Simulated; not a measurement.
La10Pt10Si9: geometry relaxation (part 1 of 3)

- system: La10Pt10Si9 (defect cell, 29 atoms in the cell)
- method: DFT PBEsol, scalar-relativistic, plane waves, PAW, no spin polarisation

The structure derives from a Materials Project entry. It belongs to a series of runs on one base structure; here: V_Si, charge +0, atoms relaxed at the host's cell. Figures and captions count atoms from 1; the log counts them from 0 in places.

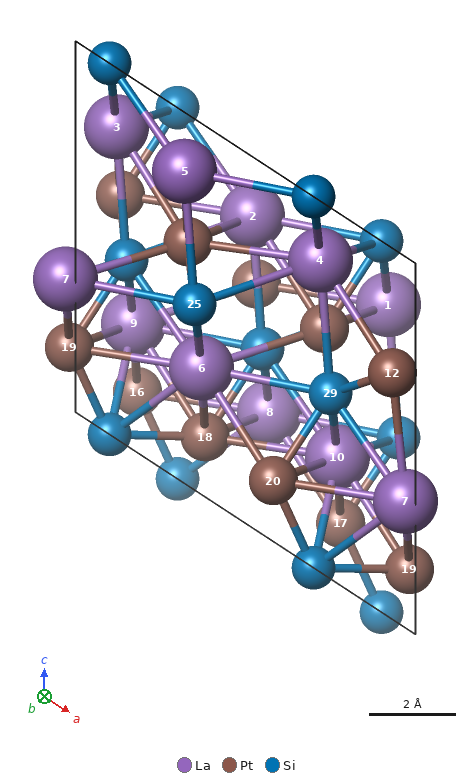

*The starting structure (ball-and-stick view of the cell of the calculation, along the b axis; atoms are numbered from 1 in the order of the input). An atom can appear more than once, as a periodic image.*

Near neighbours in the periodic cell (some may lie outside the picture): La has 6 Pt at 3.09 to 3.28 Å and 6 Si at 3.21 to 3.25 Å; La has 6 Pt at 3.13 to 3.32 Å and 5 Si at 3.21 to 3.25 Å; Pt has 6 La at 3.09 to 3.32 Å and 2 Si at 2.38 to 2.46 Å; Pt has 6 La at 3.15 to 3.25 Å and 3 Si at 2.43 Å; Si has 6 La at 3.21 to 3.25 Å and 3 Pt at 2.38 to 2.46 Å.

## Input file
```yaml
crystal:
  lattice:
    - [-8.4627710581, -4.231385529, 0.0]
    - [-4.231385529, 8.4627710581, 0.0]
    - [6.3470782936, -2.1156927645, -7.2364316169]
  atoms:
    - { symbol: La, position: [0.9206081255, 0.9206081255, 0.841216251] }
    - { symbol: La, position: [0.5206081255, 0.7206081255, 0.841216251] }
    - { symbol: La, position: [0.1206081255, 0.5206081255, 0.841216251] }
    - { symbol: La, position: [0.7206081255, 0.3206081255, 0.841216251] }
    - { symbol: La, position: [0.3206081255, 0.1206081255, 0.841216251] }
    - { symbol: La, position: [0.3706081255, 0.2706081255, 0.341216251] }
    - { symbol: La, position: [0.9706081255, 0.0706081255, 0.341216251] }
    - { symbol: La, position: [0.5706081255, 0.8706081255, 0.341216251] }
    - { symbol: La, position: [0.1706081255, 0.6706081255, 0.341216251] }
    - { symbol: La, position: [0.7706081255, 0.4706081255, 0.341216251] }
    - { symbol: Pt, position: [0.3312845939, 0.3338135384, 0.6576532908] }
    - { symbol: Pt, position: [0.9322349837, 0.1322349837, 0.6644699673] }
    - { symbol: Pt, position: [0.5322349837, 0.9322349837, 0.6644699673] }
    - { symbol: Pt, position: [0.1322349837, 0.7322349837, 0.6644699673] }
    - { symbol: Pt, position: [0.7322349837, 0.5322349837, 0.6644699673] }
    - { symbol: Pt, position: [0.1822349837, 0.8822349837, 0.1644699673] }
    - { symbol: Pt, position: [0.7799157856, 0.685178816, 0.1678742696] }
    - { symbol: Pt, position: [0.3813278975, 0.4792550314, 0.1623764794] }
    - { symbol: Pt, position: [0.9822349837, 0.2822349837, 0.1644699673] }
    - { symbol: Pt, position: [0.5822349837, 0.0822349837, 0.1644699673] }
    - { symbol: Si, position: [0.1001578908, 0.3001578908, 0.0003157817] }
    - { symbol: Si, position: [0.7001578908, 0.1001578908, 0.0003157817] }
    - { symbol: Si, position: [0.3001578908, 0.9001578908, 0.0003157817] }
    - { symbol: Si, position: [0.9001578908, 0.7001578908, 0.0003157817] }
    - { symbol: Si, position: [0.3501578908, 0.0501578908, 0.5003157817] }
    - { symbol: Si, position: [0.9501578908, 0.8501578908, 0.5003157817] }
    - { symbol: Si, position: [0.5501578908, 0.6501578908, 0.5003157817] }
    - { symbol: Si, position: [0.1501578908, 0.4501578908, 0.5003157817] }
    - { symbol: Si, position: [0.7501578908, 0.2501578908, 0.5003157817] }
basis:
  ecutwfc: 420
  xc_grid: 2
kpoints:
  mp_grid: { grid: [3, 3, 3], shift: [0.0, 0.0, 0.0] }
hamiltonian:
  xc: pbesol
scf:
  occupations: { method: gaussian, width: 0.05 }
output:
  forces: true
  stress: false
  eigenvalues: true
  write_density: true
  write_potential: true
  elf: true
  volumetric_format: npy
relax:
  adjacent_minimum: "off"
  f_tol: 0.03
  max_steps: 40
```

Run on 8 threads of AMD EPYC (Zen 5), 32 GiB of memory available, shared host.

Launched with:
```bash
dft run input.yaml --threads 8 --pin off --max-ram 14336MiB --backend cpu --events-out ev --progress --plain --runs-dir out
```

## What the program printed
```
Engine: dft, x86_64-unknown-linux-gnu
Pseudopotentials: kind: paw
Pseudopotential: La, paw, valence charge 11, recommended cutoff 420 eV (normal), La.paw
Pseudopotential: Pt, paw, valence charge 18, recommended cutoff 420 eV (normal), Pt.paw
Pseudopotential: Si, paw, valence charge 4, recommended cutoff 420 eV (normal), Si.paw
Functional definition: PBEsol
  exchange = pbesol_x
  correlation = pbesol_c
Crystal: 29 atoms, lattice volume = 647.828 Å³
Basis set: ecut = 420 eV, 12665 PW (Γ), exchange–correlation on 128×128×144 points (8 copies of the dense FFT grid, shifted against one another)
Bands: 196, of which v1, the nominal top of the filled ones, is band 163 counted from 1 (162 counted from 0)
Symmetry: 1 space group operations
Space group: P1 (ITA 1), of the structure as read, at distance tolerance 8.7e-5 Å
k-points: 14 of 27 (time reversal used)
Non-local potential: La, projectors of the file, l = 0: 3, l = 1: 2, l = 2: 2, l = 3: 3
Non-local potential: Pt, projectors of the file, l = 0: 3, l = 1: 2, l = 2: 2, l = 3: 1
Non-local potential: Si, projectors of the file, l = 0: 2, l = 1: 2, l = 2: 2
PAW form: soft (Blöchl's): semilocal exchange-correlation on the pseudo side does not see the compensation charge
PAW frozen core: La, regenerated for the run's functional, and the local potential with it (the file was generated under x = pbe(κ = 0.804, μ = 0.2195149727645171), c = pbe(β = 0.06672455060314922))
PAW frozen core: Pt, regenerated for the run's functional, and the local potential with it (the file was generated under x = pbe(κ = 0.804, μ = 0.2195149727645171), c = pbe(β = 0.06672455060314922))
PAW frozen core: Si, regenerated for the run's functional, and the local potential with it (the file was generated under x = pbe(κ = 0.804, μ = 0.2195149727645171), c = pbe(β = 0.06672455060314922))
PAW one-centre angular grid: La, 590 points (default); XC on 64 Gauss nodes
PAW one-centre angular grid: Pt, 590 points (default); XC on 64 Gauss nodes
PAW one-centre angular grid: Si, 110 points (default); XC on 64 Gauss nodes
Initial density: superposition of atomic densities (neutral atoms: chi_scale 0, normalization atom), corrected by the library's trained network
Initial wavefunctions: pseudopotential atomic-orbital guess
Functional: x = pbesol(κ = 0.804, μ = 0.12345679012345678), c = pbesol(β = 0.046)
SCF iter   1: F=—  HF=-191076.200714 eV  |F-HF|=—  |Δ(HF+E_count)|=         —  Δρ=3.60e-3  dr2=1.09e-1  ethr=1.77e-3  ⟨swp⟩=7.4  Hψ=12082  notcnv=0  defer=9
preconditioner: auto → Kerker (q_TF=auto, 2.433 Å⁻¹)  [metal: Δε(μ)=0.011 eV  Ē_g=8.397 eV  σ=0.050 eV  W_gap=0.12  n_scr=152 (ndim 8)  ℏωp=21.9 eV  f_vac=0.000  D(μ)=21.76/eV (n_scr^D=168)]
SCF iter   2: F=—  HF=-191076.198775 eV  |F-HF|=—  |Δ(HF+E_count)|=   1.94e-3  Δρ=2.03e-3  dr2=3.26e-2  ethr=3.33e-5  ⟨swp⟩=2.1  Hψ=5288  notcnv=0  defer=242
SCF iter   3: F=—  HF=-191076.195638 eV  |F-HF|=—  |Δ(HF+E_count)|=   3.14e-3  Δρ=6.22e-4  dr2=5.36e-3  ethr=9.99e-6  ⟨swp⟩=2.0  Hψ=4226  notcnv=0  defer=242
SCF iter   4: F=—  HF=-191076.195944 eV  |F-HF|=—  |Δ(HF+E_count)|=   3.06e-4  Δρ=2.05e-4  dr2=5.36e-4  ethr=1.64e-6  ⟨swp⟩=2.0  Hψ=3860  notcnv=0  defer=242
SCF iter   5: F=—  HF=-191076.195876 eV  |F-HF|=—  |Δ(HF+E_count)|=   6.72e-5  Δρ=8.92e-5  dr2=1.22e-4  ethr=1.64e-7  ⟨swp⟩=2.0  Hψ=3316  notcnv=0  defer=242
SCF iter   6: F=-191076.195852 eV  HF=-191076.195860 eV  |F-HF|=7.53e-6  |Δ(HF+E_count)|=   1.68e-5  Δρ=3.23e-5  dr2=1.37e-5  ethr=6.90e-9  ⟨swp⟩=26.6  Hψ=30936  notcnv=0
SCF 1 converged in 6 iterations: F = -191076.195852 eV  dr2 = 1.37e-5
  greatest PAW one-centre occupation: 1.000 electrons in one spin orbital (limit 2), on the Pt atom at site 19 (counted from 0), in its partial waves of l = 0
relax step   1: F+E_penalty+E_count = -191076.19585216 eV  Δ(F+E_penalty+E_count) = +0.000e0 eV  max|allowed force component| = 4.718e-1 eV/Å  Δτ_max = 0.0000 Å  (6 SCF iters, dr2 threshold 2.25e-5 eV, accepted)
Initial density: handed on by an earlier stage of this run
Initial wavefunctions: those handed on with the density
iter 1 solved again at ethr=5.92e-4 eV; its pass at ethr=3.10e-3 eV (dr2=1.93e0 eV) is discarded
SCF iter   1: F=—  HF=-191076.676000 eV  |F-HF|=—  |Δ(HF+E_count)|=         —  Δρ=9.29e-3  dr2=2.01e0  ethr=5.92e-4  ⟨swp⟩=1.1  Hψ=9001  notcnv=0  defer=333
preconditioner: auto → Kerker (q_TF=auto, 2.433 Å⁻¹)  [metal: Δε(μ)=0.011 eV  Ē_g=8.397 eV  σ=0.050 eV  W_gap=0.12  n_scr=152 (ndim 8)  ℏωp=21.9 eV  f_vac=0.000  D(μ)=18.82/eV (n_scr^D=144)]
SCF iter   2: F=—  HF=-191076.427909 eV  |F-HF|=—  |Δ(HF+E_count)|=   2.48e-1  Δρ=5.02e-3  dr2=6.36e-1  ethr=5.92e-4  ⟨swp⟩=1.9  Hψ=2455  notcnv=0  defer=333
SCF iter   3: F=—  HF=-191076.321730 eV  |F-HF|=—  |Δ(HF+E_count)|=   1.06e-1  Δρ=1.28e-3  dr2=3.26e-2  ethr=1.95e-4  ⟨swp⟩=3.1  Hψ=3609  notcnv=0  defer=333
SCF iter   4: F=—  HF=-191076.319155 eV  |F-HF|=—  |Δ(HF+E_count)|=   2.58e-3  Δρ=5.65e-4  dr2=3.97e-3  ethr=9.99e-6  ⟨swp⟩=2.0  Hψ=3376  notcnv=0  defer=333
SCF iter   5: F=—  HF=-191076.319227 eV  |F-HF|=—  |Δ(HF+E_count)|=   7.18e-5  Δρ=1.80e-4  dr2=9.14e-4  ethr=1.22e-6  ⟨swp⟩=2.1  Hψ=5015  notcnv=0  defer=338
SCF iter   6: F=—  HF=-191076.319121 eV  |F-HF|=—  |Δ(HF+E_count)|=   1.06e-4  Δρ=1.02e-4  dr2=1.23e-4  ethr=2.80e-7  ⟨swp⟩=2.0  Hψ=3468  notcnv=0  defer=338
SCF iter   7: F=-191076.319098 eV  HF=-191076.319105 eV  |F-HF|=6.54e-6  |Δ(HF+E_count)|=   1.63e-5  Δρ=3.63e-5  dr2=1.35e-5  ethr=4.27e-9  ⟨swp⟩=24.2  Hψ=34837  notcnv=0
SCF 2 converged in 7 iterations: F = -191076.319098 eV  dr2 = 1.35e-5
  greatest PAW one-centre occupation: 1.000 electrons in one spin orbital (limit 2), on the Pt atom at site 14 (counted from 0), in its partial waves of l = 0
relax step   2: F+E_penalty+E_count = -191076.31909816 eV  Δ(F+E_penalty+E_count) = -1.232e-1 eV  max|allowed force component| = 2.789e-1 eV/Å  Δτ_max = 0.1059 Å  (7 SCF iters, dr2 threshold 1.39e-5 eV, accepted)
SCF iter   1: F=—  HF=-191076.393966 eV  |F-HF|=—  |Δ(HF+E_count)|=         —  Δρ=2.89e-3  dr2=2.49e-1  ethr=6.93e-4  ⟨swp⟩=4.0  Hψ=4261  notcnv=0  defer=331
preconditioner: auto → Kerker (q_TF=auto, 2.433 Å⁻¹)  [metal: Δε(μ)=0.012 eV  Ē_g=8.420 eV  σ=0.050 eV  W_gap=0.13  n_scr=152 (ndim 8)  ℏωp=21.9 eV  f_vac=0.000  D(μ)=20.39/eV (n_scr^D=152)]
SCF iter   2: F=—  HF=-191076.371486 eV  |F-HF|=—  |Δ(HF+E_count)|=   2.25e-2  Δρ=1.66e-3  dr2=8.81e-2  ethr=7.62e-5  ⟨swp⟩=1.1  Hψ=3174  notcnv=0  defer=326
SCF iter   3: F=—  HF=-191076.357866 eV  |F-HF|=—  |Δ(HF+E_count)|=   1.36e-2  Δρ=5.47e-4  dr2=6.42e-3  ethr=2.70e-5  ⟨swp⟩=2.0  Hψ=3418  notcnv=0  defer=326
SCF iter   4: F=—  HF=-191076.357311 eV  |F-HF|=—  |Δ(HF+E_count)|=   5.55e-4  Δρ=2.18e-4  dr2=6.33e-4  ethr=1.97e-6  ⟨swp⟩=2.0  Hψ=3242  notcnv=0  defer=326
SCF iter   5: F=—  HF=-191076.358159 eV  |F-HF|=—  |Δ(HF+E_count)|=   8.48e-4  Δρ=6.30e-5  dr2=1.10e-4  ethr=1.94e-7  ⟨swp⟩=2.0  Hψ=4894  notcnv=0  defer=326
SCF iter   6: F=—  HF=-191076.358144 eV  |F-HF|=—  |Δ(HF+E_count)|=   1.44e-5  Δρ=2.21e-5  dr2=6.81e-6  ethr=3.38e-8  ⟨swp⟩=2.6  Hψ=3907  notcnv=0  defer=328
SCF iter   7: F=-191076.358142 eV  HF=-191076.358144 eV  |F-HF|=2.22e-6  |Δ(HF+E_count)|=   3.38e-7  Δρ=1.48e-5  dr2=2.90e-6  ethr=1.49e-9  ⟨swp⟩=22.9  Hψ=30907  notcnv=0
SCF 3 converged in 7 iterations: F = -191076.358142 eV  dr2 = 2.90e-6
  greatest PAW one-centre occupation: 1.000 electrons in one spin orbital (limit 2), on the Pt atom at site 11 (counted from 0), in its partial waves of l = 0
relax step   3: F+E_penalty+E_count = -191076.35814193 eV  Δ(F+E_penalty+E_count) = -3.904e-2 eV  max|allowed force component| = 9.437e-2 eV/Å  Δτ_max = 0.0317 Å  (7 SCF iters, dr2 threshold 4.86e-6 eV, accepted)
SCF iter   1: F=—  HF=-191076.393363 eV  |F-HF|=—  |Δ(HF+E_count)|=         —  Δρ=3.78e-3  dr2=1.63e-1  ethr=1.07e-3  ⟨swp⟩=3.0  Hψ=3861  notcnv=0  defer=333
preconditioner: auto → Kerker (q_TF=auto, 2.433 Å⁻¹)  [metal: Δε(μ)=0.028 eV  Ē_g=8.424 eV  σ=0.050 eV  W_gap=0.29  n_scr=152 (ndim 8)  ℏωp=21.9 eV  f_vac=0.000  D(μ)=20.23/eV (n_scr^D=144)]
SCF iter   2: F=—  HF=-191076.374000 eV  |F-HF|=—  |Δ(HF+E_count)|=   1.94e-2  Δρ=2.07e-3  dr2=4.74e-2  ethr=5.00e-5  ⟨swp⟩=2.1  Hψ=3398  notcnv=0  defer=327
SCF iter   3: F=—  HF=-191076.365393 eV  |F-HF|=—  |Δ(HF+E_count)|=   8.61e-3  Δρ=4.96e-4  dr2=3.99e-3  ethr=1.45e-5  ⟨swp⟩=3.0  Hψ=4229  notcnv=0  defer=327
SCF iter   4: F=—  HF=-191076.364976 eV  |F-HF|=—  |Δ(HF+E_count)|=   4.16e-4  Δρ=2.01e-4  dr2=6.72e-4  ethr=1.22e-6  ⟨swp⟩=2.0  Hψ=4580  notcnv=0  defer=327
SCF iter   5: F=—  HF=-191076.365785 eV  |F-HF|=—  |Δ(HF+E_count)|=   8.08e-4  Δρ=7.57e-5  dr2=1.00e-4  ethr=2.06e-7  ⟨swp⟩=2.0  Hψ=4726  notcnv=0  defer=327
SCF iter   6: F=—  HF=-191076.365772 eV  |F-HF|=—  |Δ(HF+E_count)|=   1.23e-5  Δρ=3.09e-5  dr2=1.11e-5  ethr=3.08e-8  ⟨swp⟩=2.0  Hψ=3396  notcnv=0  defer=327
SCF iter   7: F=—  HF=-191076.365771 eV  |F-HF|=—  |Δ(HF+E_count)|=   1.50e-6  Δρ=1.07e-5  dr2=1.64e-6  ethr=3.41e-9  ⟨swp⟩=2.0  Hψ=4518  notcnv=0  defer=327
SCF iter   8: F=-191076.365771 eV  HF=-191076.365771 eV  |F-HF|=1.05e-7  |Δ(HF+E_count)|=   1.76e-7  Δρ=3.61e-6  dr2=2.38e-7  ethr=3.13e-10  ⟨swp⟩=24.1  Hψ=28707  notcnv=0
SCF 4 converged in 8 iterations: F = -191076.365771 eV  dr2 = 2.38e-7
  Residual-converged pass: ⟨swp⟩=1.0  Hψ=2800  notcnv=0  max |occ|·‖R‖ = 6.8e-9 eV (tolerance 1.0e-8 eV)  dr2=2.38e-7  dr2_onsite=2.14e-9  max |Δocc| = 3.6e-11
relax step   4: F+E_penalty+E_count = -191076.36577050 eV  Δ(F+E_penalty+E_count) = -7.629e-3 eV  max|allowed force component| = 1.202e-1 eV/Å  Δτ_max = 0.0594 Å  (8 SCF iters, dr2 threshold 1.02e-6 eV, accepted)
SCF iter   1: F=—  HF=-191076.378195 eV  |F-HF|=—  |Δ(HF+E_count)|=         —  Δρ=1.80e-3  dr2=4.07e-2  ethr=1.03e-4  ⟨swp⟩=3.0  Hψ=4642  notcnv=0  defer=328
preconditioner: auto → Kerker (q_TF=auto, 2.433 Å⁻¹)  [metal: Δε(μ)=0.015 eV  Ē_g=8.421 eV  σ=0.050 eV  W_gap=0.17  n_scr=152 (ndim 8)  ℏωp=21.9 eV  f_vac=0.000  D(μ)=20.32/eV (n_scr^D=152)]
SCF iter   2: F=—  HF=-191076.372129 eV  |F-HF|=—  |Δ(HF+E_count)|=   6.07e-3  Δρ=9.67e-4  dr2=1.18e-2  ethr=1.25e-5  ⟨swp⟩=1.4  Hψ=3213  notcnv=0  defer=322
SCF iter   3: F=—  HF=-191076.369850 eV  |F-HF|=—  |Δ(HF+E_count)|=   2.28e-3  Δρ=1.84e-4  dr2=4.64e-4  ethr=3.61e-6  ⟨swp⟩=2.0  Hψ=4318  notcnv=0  defer=322
SCF iter   4: F=—  HF=-191076.370719 eV  |F-HF|=—  |Δ(HF+E_count)|=   8.69e-4  Δρ=9.51e-5  dr2=1.16e-4  ethr=1.42e-7  ⟨swp⟩=2.0  Hψ=4669  notcnv=0  defer=322
SCF iter   5: F=—  HF=-191076.370702 eV  |F-HF|=—  |Δ(HF+E_count)|=   1.71e-5  Δρ=3.65e-5  dr2=2.24e-5  ethr=3.57e-8  ⟨swp⟩=2.1  Hψ=4130  notcnv=0  defer=322
SCF iter   6: F=—  HF=-191076.370698 eV  |F-HF|=—  |Δ(HF+E_count)|=   3.84e-6  Δρ=1.10e-5  dr2=1.88e-6  ethr=6.86e-9  ⟨swp⟩=2.1  Hψ=3348  notcnv=0  defer=322
SCF iter   7: F=-191076.370697 eV  HF=-191076.370697 eV  |F-HF|=1.45e-7  |Δ(HF+E_count)|=   2.56e-7  Δρ=3.79e-6  dr2=2.05e-7  ethr=5.08e-10  ⟨swp⟩=21.7  Hψ=25856  notcnv=0
SCF 5 converged in 7 iterations: F = -191076.370697 eV  dr2 = 2.05e-7
  Residual-converged pass: ⟨swp⟩=1.0  Hψ=2800  notcnv=0  max |occ|·‖R‖ = 6.6e-9 eV (tolerance 1.0e-8 eV)  dr2=2.05e-7  dr2_onsite=1.07e-8  max |Δocc| = 4.3e-11
relax step   5: F+E_penalty+E_count = -191076.37069733 eV  Δ(F+E_penalty+E_count) = -4.927e-3 eV  max|allowed force component| = 1.934e-2 eV/Å  Δτ_max = 0.0321 Å  (7 SCF iters, dr2 threshold 1.66e-6 eV, accepted)
iter 1 solved again at ethr=6.39e-11 eV; its pass at ethr=3.10e-3 eV (dr2=2.08e-7 eV) is discarded
SCF iter   1: F=—  HF=-191076.370694 eV  |F-HF|=—  |Δ(HF+E_count)|=         —  Δρ=3.80e-6  dr2=2.05e-7  ethr=6.39e-11  ⟨swp⟩=1.0  Hψ=6440  notcnv=0
preconditioner: auto → Kerker (q_TF=auto, 2.433 Å⁻¹)  [metal: Δε(μ)=0.015 eV  Ē_g=8.419 eV  σ=0.050 eV  W_gap=0.17  n_scr=152 (ndim 8)  ℏωp=21.9 eV  f_vac=0.000  D(μ)=20.45/eV (n_scr^D=152)]
SCF iter   2: F=-191076.370697 eV  HF=-191076.370697 eV  |F-HF|=3.02e-8  |Δ(HF+E_count)|=   3.11e-6  Δρ=1.76e-6  dr2=5.75e-8  ethr=3.07e-11  ⟨swp⟩=7.0  Hψ=19061  notcnv=0
SCF 6 converged in 2 iterations: F = -191076.370697 eV  dr2 = 5.75e-8
relax step   6: F+E_penalty+E_count = -191076.37069743 eV  Δ(F+E_penalty+E_count) = -9.465e-8 eV  max|allowed force component| = 1.935e-2 eV/Å  Δτ_max = 0.0000 Å  (2 SCF iters, accepted)
```

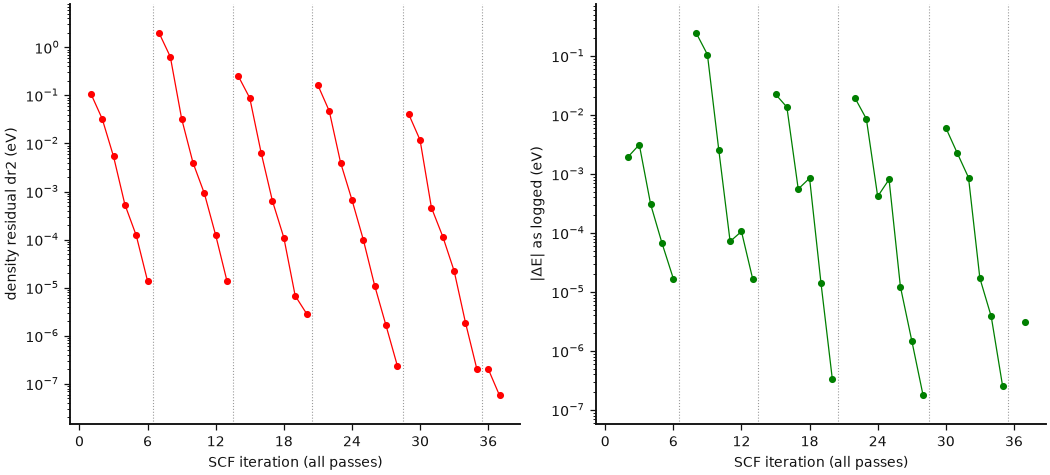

*Convergence of the self-consistent field: density residual dr2 and size of the energy change against the SCF iteration. The dotted lines part the SCF passes of the relaxation: geometry steps, rejected trials and re-solves on a re-selected basis.*

The 6 passes take 2 to 8 iterations each, 37 in all.

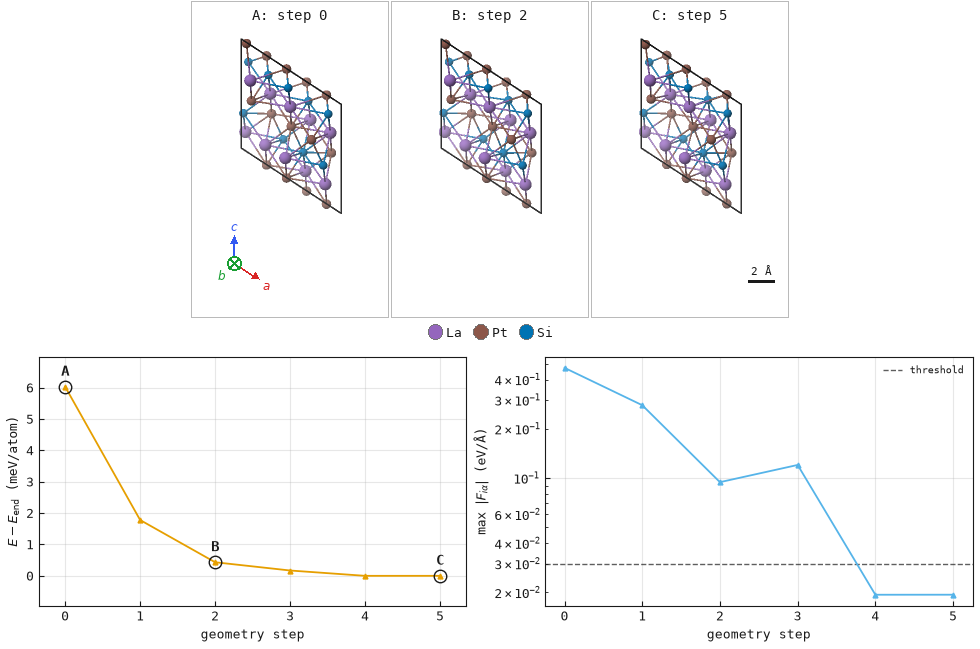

*Frames of the relaxation (ball-and-stick view of the cell of the calculation (origin shifted), along the b axis) above the curves, on which the letters mark them (the first geometry is step 0 here and step 1 in the log).*

The PBEsol relaxation behind this (29 atoms in its input) took 84 s of wall time on 8 threads of AMD EPYC 9R45 (Zen 5). The machine was shared, and the program was a development build.
